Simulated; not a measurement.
# SiNH6Cl2F: geometry relaxation

- system: SiNH6Cl2F
- method: RKS PBE0-D4/def2-SVP

The input holds or restrains some coordinates. Forces given for the steps count only the free coordinates. Figures and captions count atoms from 1; the log counts them from 0 in places.

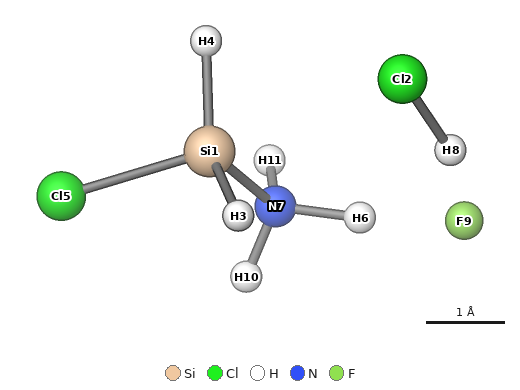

**Figure 1.** The starting structure (ball-and-stick view, seen at a tilt; atoms are numbered from 1 in the order of the input).

The input
```yaml
crystal:
  periodic: [false, false, false]
  atoms:
    - {symbol: Si, position_ang: [-0.250600, 0.164200, -1.199300]}
    - {symbol: Cl, position_ang: [0.223900, -2.345000, -0.097600]}
    - {symbol: H, position_ang: [1.113700, -0.141700, -1.567900]}
    - {symbol: H, position_ang: [-1.497800, -0.558400, -1.327000]}
    - {symbol: Cl, position_ang: [-0.633900, 1.917900, -2.191000]}
    - {symbol: H, position_ang: [0.368000, 0.126600, 1.229800]}
    - {symbol: N, position_ang: [-0.179600, 0.798900, 0.530100]}
    - {symbol: H, position_ang: [0.693500, -1.740800, 1.092800]}
    - {symbol: F, position_ang: [0.980300, -0.831900, 2.013500]}
    - {symbol: H, position_ang: [0.286600, 1.702200, 0.576200]}
    - {symbol: H, position_ang: [-1.104000, 0.908000, 0.940400]}
basis:
  gaussian: {orbitals: def2-SVP}
hamiltonian: {xc: pbe0, dispersion: d4}
relax: {f_tol: 0.04, max_steps: 150, escape_saddle: false, constraints: [{distance: [0, 6]}, {distance: [5, 8]}, {distance: [1, 7]}, {distance: [0, 1]}, {distance: [5, 6]}, {distance: [7, 8]}]}
```

Command:
```bash
dft run in.yaml --threads 8 --pin off --events-out ev --progress --plain --max-ram 19148MiB
```

What the program printed
```
Functional definition: PBE0
  name "PBE0"
  cite "Adamo & Barone, J. Chem. Phys. 110, 6158 (1999) doi:10.1063/1.478522"
  cite "Perdew, Burke & Ernzerhof, Phys. Rev. Lett. 77, 3865 (1996) doi:10.1103/PhysRevLett.77.3865"
  parent pbe
  parameter a = 0.25
  parameter kappa = 0.804
  parameter beta = 0.06672455060314922
  exchange = (1 - a)*pbe_x(kappa = kappa, mu = beta*pi^2/3) + a*exact_x
  correlation = pbe_c(beta = beta)
1147 factors; integrals over basis functions are off by at most 4.8e-4 eV
mean field evaluation 1: about -37196.2852 eV, gradient 4.8e1 eV
mean field evaluation 2: about -37193.9811 eV, gradient 6.0e1 eV
mean field evaluation 4: about -37200.2986 eV, gradient 2.1e0 eV
mean field evaluation 8: about -37200.3201 eV, gradient 9.4e-2 eV
mean field evaluation 16: about -37200.3201 eV, gradient 3.1e-5 eV
mean field -37200.32011095 eV, -1367.0865487946 hartree, gradient 3.1e-5 eV, S^2 0.000000; 0 other end points of the search recorded, 0 dependent functions left out
the calculation of the forces begins
reference -37200.32013382 eV, -1367.0865496353 hartree; 35, 35 occupied and 77, 77 virtual orbitals, 1147 factors
relax step   1: F+E_penalty+E_count = -37200.54405389 eV  Δ(F+E_penalty+E_count) = +0.000e0 eV  max|allowed force component| = 8.082e-1 eV/Å  Δτ_max = 0.0000 Å  (25 SCF iters, accepted)
  distance Si 0 - N 6 held at 1.843559 Å   reaction = +2.6070e-1 eV/Å
  distance H 5 - F 8 held at 1.381238 Å   reaction = +8.2046e-1 eV/Å
  distance Cl 1 - H 7 held at 1.415145 Å   reaction = -6.5494e-1 eV/Å
  distance Si 0 - Cl 1 held at 2.781183 Å   reaction = +1.7990e-2 eV/Å
  distance H 5 - N 6 held at 1.114196 Å   reaction = -1.1958e-2 eV/Å
  distance H 7 - F 8 held at 1.325157 Å   reaction = +1.0055e0 eV/Å
these checks for a lower state are left out or cut short: starts, cluster_reference, orbital_swaps, neighbouring_geometries, increment
1147 factors; integrals over basis functions are off by at most 6.0e-4 eV
mean field -37200.38190936 eV, -1367.0888198446 hartree, gradient 1.2e-5 eV, S^2 0.000000; 0 other end points of the search recorded, 0 dependent functions left out
[... from here on the field's lines of each further geometry are left out, up to the last ...]
relax step   2: F+E_penalty+E_count = -37200.60481892 eV  Δ(F+E_penalty+E_count) = -6.077e-2 eV  max|allowed force component| = 1.437e-1 eV/Å  Δτ_max = 0.0705 Å  (29 SCF iters, accepted)
relax step   3: F+E_penalty+E_count = -37200.62187707 eV  Δ(F+E_penalty+E_count) = -1.706e-2 eV  max|allowed force component| = 1.234e-1 eV/Å  Δτ_max = 0.0725 Å  (29 SCF iters, accepted)
relax step   4: F+E_penalty+E_count = -37200.63063938 eV  Δ(F+E_penalty+E_count) = -8.762e-3 eV  max|allowed force component| = 1.454e-1 eV/Å  Δτ_max = 0.0679 Å  (28 SCF iters, accepted)
relax step   5: F+E_penalty+E_count = -37200.65366846 eV  Δ(F+E_penalty+E_count) = -2.303e-2 eV  max|allowed force component| = 3.595e-1 eV/Å  Δτ_max = 0.2014 Å  (28 SCF iters, accepted)
relax step   6: F+E_penalty+E_count = -37200.65837080 eV  Δ(F+E_penalty+E_count) = -4.702e-3 eV  max|allowed force component| = 9.009e-1 eV/Å  Δτ_max = 0.1955 Å  (27 SCF iters, accepted)
relax step   7: F+E_penalty+E_count = -37200.69978262 eV  Δ(F+E_penalty+E_count) = -4.141e-2 eV  max|allowed force component| = 1.372e-1 eV/Å  Δτ_max = 0.1489 Å  (28 SCF iters, accepted)
relax step   8: F+E_penalty+E_count = -37200.70492588 eV  Δ(F+E_penalty+E_count) = -5.143e-3 eV  max|allowed force component| = 8.080e-2 eV/Å  Δτ_max = 0.0961 Å  (29 SCF iters, accepted)
relax step   9: F+E_penalty+E_count = -37200.70599013 eV  Δ(F+E_penalty+E_count) = -1.064e-3 eV  max|allowed force component| = 1.025e-1 eV/Å  Δτ_max = 0.0561 Å  (28 SCF iters, accepted)
the calculation of the forces begins
reference -37200.47790435 eV, -1367.0923475954 hartree; 35, 35 occupied and 77, 77 virtual orbitals, 1148 factors
relax step  10: F+E_penalty+E_count = -37200.70778114 eV  Δ(F+E_penalty+E_count) = -1.791e-3 eV  max|allowed force component| = 2.310e-2 eV/Å  Δτ_max = 0.0260 Å  (23 SCF iters, accepted)
```

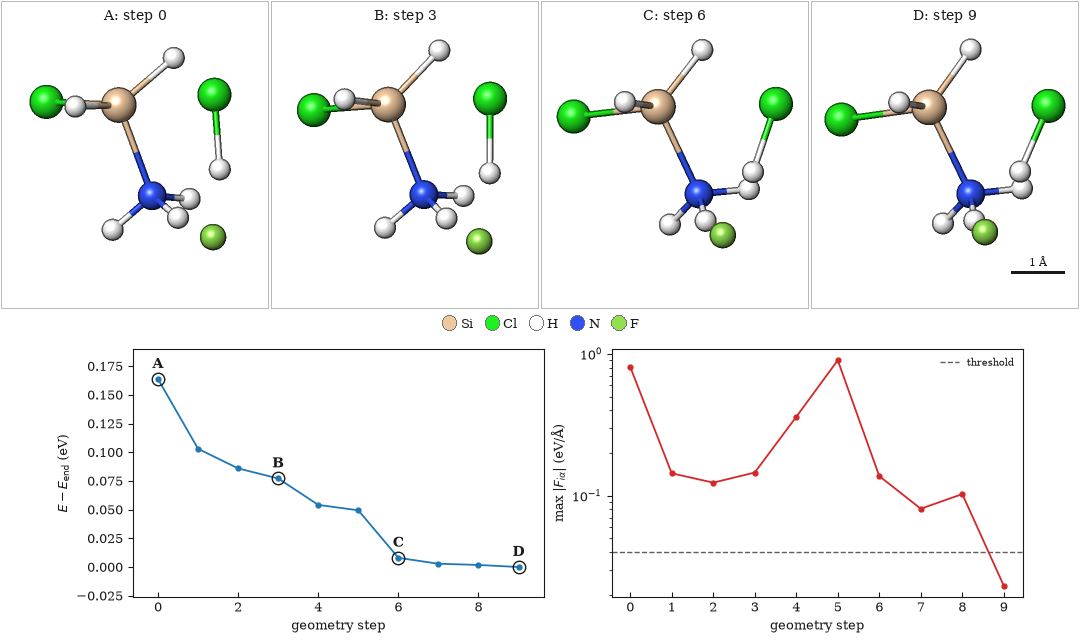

**Figure 2.** Frames of the restrained relaxation (ball-and-stick view, seen at a tilt) above the curves, on which the letters mark them (the first geometry is step 0 here and step 1 in the log).

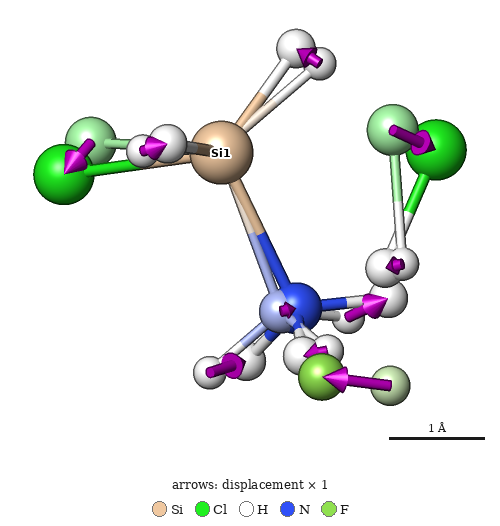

**Figure 3.** Start (faint) and end (solid) with the displacements as pink arrows, at true length (ball-and-stick view, seen at a tilt). The two geometries are laid on each other by the best rigid fit. The largest move after the best rigid fit is that of F9, 0.76 Å. By element the largest moves are F 0.76 Å, Cl 0.67 Å, H 0.63 Å, N 0.17 Å, Si 0.06 Å. Distances before and after: Si1–Cl5 2.051 → 2.096 Å, Si1–H3 1.446 → 1.469 Å, N7–H10 1.018 → 1.023 Å. Among the angles that change: H3–Si1–H4 133.2° → 122.2°, Si1–N7–H6 113.6° → 106.2°, H3–Si1–N7 106.0° → 112.0°. Over 9 geometry steps the energy falls by 0.164 eV. Largest force component: 0.81 eV/Å at the start, 0.023 eV/Å at the end. (Atoms are counted from 1 in the order of the input.)

```
  distance Si 0 - N 6 held at 1.843559 Å   reaction = -5.9974e-2 eV/Å
  distance H 5 - F 8 held at 1.381238 Å   reaction = +5.3948e-1 eV/Å
  distance Cl 1 - H 7 held at 1.415145 Å   reaction = -8.0107e-1 eV/Å
  distance Si 0 - Cl 1 held at 2.781183 Å   reaction = -1.1573e-1 eV/Å
  distance H 5 - N 6 held at 1.114196 Å   reaction = -3.7106e-1 eV/Å
  distance H 7 - F 8 held at 1.325157 Å   reaction = +9.4328e-1 eV/Å
1148 factors; integrals over basis functions are off by at most 6.2e-4 eV
mean field -37200.47788126 eV, -1367.0923467468 hartree, gradient 1.6e-5 eV, S^2 0.000000; 1 other end points of the search recorded, 0 dependent functions left out
the calculation of the forces begins
reference -37200.47790435 eV, -1367.0923475954 hartree; 35, 35 occupied and 77, 77 virtual orbitals, 1148 factors
Total energy: -37200.70780423 eV, -1367.1007962600 hartree
Atom 0 at    -0.202749     0.160912    -1.157888 Å, force    -0.010357     0.075868    -0.115693 eV/Å
Atom 1 at    -0.289226    -2.207999     0.296677 Å, force    -0.585661    -0.469648    -0.341428 eV/Å
Atom 2 at     1.101126    -0.451635    -1.447434 Å, force     0.004149    -0.004205    -0.004014 eV/Å
Atom 3 at    -1.469801    -0.431149    -1.625481 Å, force     0.009047     0.008838     0.001149 eV/Å
Atom 4 at    -0.120899     2.049286    -2.063657 Å, force    -0.001534     0.006974    -0.001308 eV/Å
Atom 5 at     0.546182     0.276921     1.125220 Å, force     0.670622    -0.504521     0.331236 eV/Å
Atom 6 at    -0.327777     0.719620     0.594517 Å, force    -0.279476     0.188713    -0.124300 eV/Å
Atom 7 at     0.744829    -1.559906     1.013155 Å, force     1.136221     1.033159     0.783605 eV/Å
Atom 8 at     1.513836    -0.617574     1.539159 Å, force    -0.926313    -0.324819    -0.527909 eV/Å
Atom 9 at    -0.345183     1.739136     0.671120 Å, force    -0.008973    -0.006922    -0.004402 eV/Å
Atom 10 at    -1.150237     0.322388     1.054612 Å, force    -0.007724    -0.003438     0.003063 eV/Å
Dipole moment:    -0.607302     0.583987    -0.014490 e Å
```

Trajectory as extended XYZ (Å, eV, eV/Å), 10 frames, from step=1 to step=10
```
11
Properties=species:S:1:pos:R:3:forces:R:3 step=1 energy=-37200.54405
Si   -0.2506    0.1642   -1.1993    0.0299   0.0081   0.5514
Cl    0.2239   -2.3450   -0.0976   -0.2302  -0.4192  -0.4528
H     1.1137   -0.1417   -1.5679    0.4240  -0.2770  -0.2428
H    -1.4978   -0.5584   -1.3270   -0.3291  -0.4063  -0.1765
Cl   -0.6339    1.9179   -2.1910   -0.1599   0.8082  -0.4602
H     0.3680    0.1266    1.2298    0.4832  -0.7813   0.5575
N    -0.1796    0.7989    0.5301    0.0249  -0.1303   0.0402
H     0.6935   -1.7408    1.0928    0.4264   1.0875   1.2152
F     0.9803   -0.8319    2.0135   -0.4550  -0.2490  -0.9967
H     0.2866    1.7022    0.5762    0.0221   0.2596  -0.0662
H    -1.1040    0.9080    0.9404   -0.2363   0.0996   0.0309
11
Properties=species:S:1:pos:R:3:forces:R:3 step=2 energy=-37200.60482
Si   -0.2513    0.1818   -1.2026   -0.0677   0.1378  -0.0888
Cl    0.1830   -2.3177   -0.0631   -0.2100  -0.4187  -0.4259
H     1.1098   -0.1732   -1.6127    0.0706  -0.0496  -0.0981
H    -1.4844   -0.5926   -1.3742   -0.0605  -0.0227  -0.1267
Cl   -0.6370    1.9854   -2.2109    0.0308  -0.0448   0.1437
H     0.3859    0.1088    1.2355    0.5203  -0.7497   0.6399
N    -0.1750    0.7756    0.5410   -0.1279   0.2520  -0.1501
H     0.6956   -1.7120    1.1087    0.4612   0.9741   1.2540
F     1.0081   -0.8244    2.0416   -0.5108  -0.2010  -1.1193
H     0.2713    1.6941    0.5867   -0.0354   0.0906  -0.0223
H    -1.1059    0.8742    0.9500   -0.0706   0.0320  -0.0065
11
Properties=species:S:1:pos:R:3:forces:R:3 step=3 energy=-37200.62188
Si   -0.2495    0.1680   -1.2041   -0.0696   0.1450  -0.2581
Cl    0.1629   -2.3153   -0.0218   -0.2602  -0.3455  -0.4836
H     1.1038   -0.2002   -1.6596   -0.0796  -0.0024   0.0169
H    -1.4934   -0.5883   -1.4457    0.0947   0.0302  -0.0063
Cl   -0.6216    2.0192   -2.1485    0.0546  -0.1234   0.1143
H     0.4009    0.1100    1.2345    0.5083  -0.6749   0.6707
N    -0.1752    0.7629    0.5392   -0.1671   0.2718  -0.1036
H     0.6998   -1.6963    1.1319    0.5127   0.9788   1.2753
F     1.0366   -0.8040    2.0519   -0.5443  -0.2403  -1.1509
H     0.2468    1.6964    0.5760   -0.0679  -0.0290  -0.0481
H    -1.1109    0.8477    0.9462    0.0185  -0.0102  -0.0266
11
Properties=species:S:1:pos:R:3:forces:R:3 step=4 energy=-37200.63064
Si   -0.2474    0.1663   -1.2130   -0.0210   0.1088  -0.2010
Cl    0.1114   -2.3008    0.0199   -0.2927  -0.3588  -0.5063
H     1.0967   -0.2190   -1.6835   -0.0759   0.0032   0.0407
H    -1.4834   -0.5936   -1.4874    0.0783   0.0889  -0.0058
Cl   -0.5875    2.0521   -2.1003    0.0247  -0.1454   0.0407
H     0.4255    0.1163    1.2275    0.5195  -0.6362   0.6530
N    -0.1787    0.7468    0.5354   -0.2238   0.3562  -0.0811
H     0.6962   -1.6820    1.1503    0.5995   0.9970   1.2458
F     1.0858   -0.7827    2.0421   -0.6068  -0.2686  -1.1302
H     0.1993    1.7011    0.5652   -0.0715  -0.1032  -0.0339
H    -1.1177    0.7956    0.9439    0.0698  -0.0418  -0.0220
11
Properties=species:S:1:pos:R:3:forces:R:3 step=5 energy=-37200.65367
Si   -0.2391    0.1774   -1.2046    0.1605   0.0358  -0.0647
Cl   -0.0598   -2.2622    0.1187   -0.3989  -0.3907  -0.5120
H     1.0947   -0.2810   -1.6041    0.0943  -0.0516  -0.0415
H    -1.4790   -0.5095   -1.5654   -0.1572  -0.1276   0.0150
Cl   -0.4617    2.0490   -2.1257    0.0420   0.0654   0.0475
H     0.4852    0.1566    1.2112    0.7198  -0.5990   0.5006
N    -0.2078    0.7302    0.5538   -0.6637   0.0514  -0.1283
H     0.7361   -1.6447    1.1126    0.7228   1.0025   1.1918
F     1.2460   -0.7401    1.9358   -0.7089  -0.2526  -1.0396
H     0.0185    1.7240    0.5839   -0.0060   0.1775   0.1014
H    -1.1331    0.6002    0.9837    0.1953   0.0890  -0.0702
11
Properties=species:S:1:pos:R:3:forces:R:3 step=6 energy=-37200.65837
Si   -0.2250    0.1806   -1.1986    0.2507   0.0577  -0.0318
Cl   -0.1704   -2.2293    0.1887   -0.5328  -0.4622  -0.4314
H     1.1040   -0.3311   -1.5550    0.0478  -0.0327  -0.0548
H    -1.4667   -0.4836   -1.5997   -0.1558  -0.0712  -0.0108
Cl   -0.3504    2.0696   -2.1106    0.0259  -0.0283   0.0670
H     0.5432    0.2021    1.1746    0.7494  -0.5487   0.4192
N    -0.2320    0.7198    0.5644   -1.3596   0.6018   0.1548
H     0.7007   -1.6261    1.1268    1.0430   1.0671   0.9058
F     1.3786   -0.7052    1.7965   -0.9208  -0.2807  -0.7495
H    -0.1407    1.7536    0.6000   -0.0487  -0.6204   0.1243
H    -1.1413    0.4496    1.0129    0.9009   0.3177  -0.3929
11
Properties=species:S:1:pos:R:3:forces:R:3 step=7 energy=-37200.69978
Si   -0.2000    0.1690   -1.1791   -0.1314   0.0891  -0.0887
Cl   -0.2514   -2.2201    0.2438   -0.5074  -0.4478  -0.3953
H     1.1181   -0.3924   -1.5075    0.0177  -0.0091   0.0143
H    -1.4631   -0.4685   -1.5930    0.0255   0.0283  -0.0381
Cl   -0.2394    2.0586   -2.0943    0.0397  -0.0464   0.0254
H     0.5494    0.2542    1.1438    0.5977  -0.6460   0.4014
N    -0.2874    0.7231    0.5770   -0.2530   0.2926  -0.0913
H     0.7283   -1.5959    1.0520    1.0287   1.0598   0.9046
F     1.4398   -0.6627    1.6676   -0.8286  -0.2894  -0.6746
H    -0.2521    1.7410    0.6589    0.0082   0.0596  -0.0627
H    -1.1422    0.3938    1.0308    0.0029  -0.0906   0.0050
11
Properties=species:S:1:pos:R:3:forces:R:3 step=8 energy=-37200.70493
Si   -0.2146    0.1641   -1.1696    0.0861   0.0305  -0.0505
Cl   -0.2546   -2.2193    0.2632   -0.5750  -0.4651  -0.3556
H     1.0969   -0.4334   -1.4614   -0.0211  -0.0070  -0.0283
H    -1.4846   -0.4446   -1.6091    0.0250   0.0422  -0.0185
Cl   -0.1452    2.0506   -2.0765   -0.0367   0.0203  -0.0218
H     0.5448    0.2697    1.1327    0.6417  -0.6001   0.3480
N    -0.3147    0.7202    0.5853   -0.3094   0.2467  -0.0847
H     0.7484   -1.5728    1.0238    1.0762   1.0526   0.8435
F     1.4833   -0.6310    1.5974   -0.8819  -0.3072  -0.6014
H    -0.3075    1.7383    0.6683    0.0044   0.0598  -0.0534
H    -1.1521    0.3583    1.0459   -0.0095  -0.0727   0.0228
11
Properties=species:S:1:pos:R:3:forces:R:3 step=9 energy=-37200.70599
Si   -0.2049    0.1587   -1.1622   -0.0133   0.0808  -0.1357
Cl   -0.2840   -2.2031    0.3042   -0.5979  -0.4806  -0.3737
H     1.0995   -0.4534   -1.4592   -0.0301  -0.0037   0.0089
H    -1.4792   -0.4126   -1.6412    0.0454  -0.0393   0.0484
Cl   -0.1246    2.0474   -2.0674    0.0164   0.0271   0.0101
H     0.5488    0.2708    1.1265    0.6646  -0.5056   0.3453
N    -0.3245    0.7110    0.5926   -0.4009   0.3238  -0.0578
H     0.7483   -1.5546    1.0227    1.1488   1.0279   0.8010
F     1.5172   -0.6158    1.5553   -0.9453  -0.3278  -0.5602
H    -0.3441    1.7325    0.6755    0.0201  -0.0981  -0.0399
H    -1.1523    0.3192    1.0531    0.0922  -0.0045  -0.0463
11
Properties=species:S:1:pos:R:3:forces:R:3 step=10 energy=-37200.70778
Si   -0.2027    0.1609   -1.1579   -0.0104   0.0759  -0.1157
Cl   -0.2892   -2.2080    0.2967   -0.5857  -0.4696  -0.3414
H     1.1011   -0.4516   -1.4474    0.0041  -0.0042  -0.0040
H    -1.4698   -0.4311   -1.6255    0.0090   0.0088   0.0011
Cl   -0.1209    2.0493   -2.0637   -0.0015   0.0070  -0.0013
H     0.5462    0.2769    1.1252    0.6706  -0.5045   0.3312
N    -0.3278    0.7196    0.5945   -0.2795   0.1887  -0.1243
H     0.7448   -1.5599    1.0132    1.1362   1.0332   0.7836
F     1.5138   -0.6176    1.5392   -0.9263  -0.3248  -0.5279
H    -0.3452    1.7391    0.6711   -0.0090  -0.0069  -0.0044
H    -1.1502    0.3224    1.0546   -0.0077  -0.0034   0.0031
```

Results in brief

```csv
quantity,value
outcome,converged under the restraints of the input
total energy,−37200.7078 eV
mean-field energy,−37200.4779 eV
dispersion energy,−0.2299 eV
SCF solution under orbital rotations,stable
"largest force (length of the vector) at the end, held atoms and coordinates included",1.724 eV/Å
dipole moment,4.05 D
hardware,"8 threads of Arm Neoverse V1, 23 GiB of memory available, shared host"
wall time,13 s (CPU time 77 s)
peak memory,0.28 GiB
```
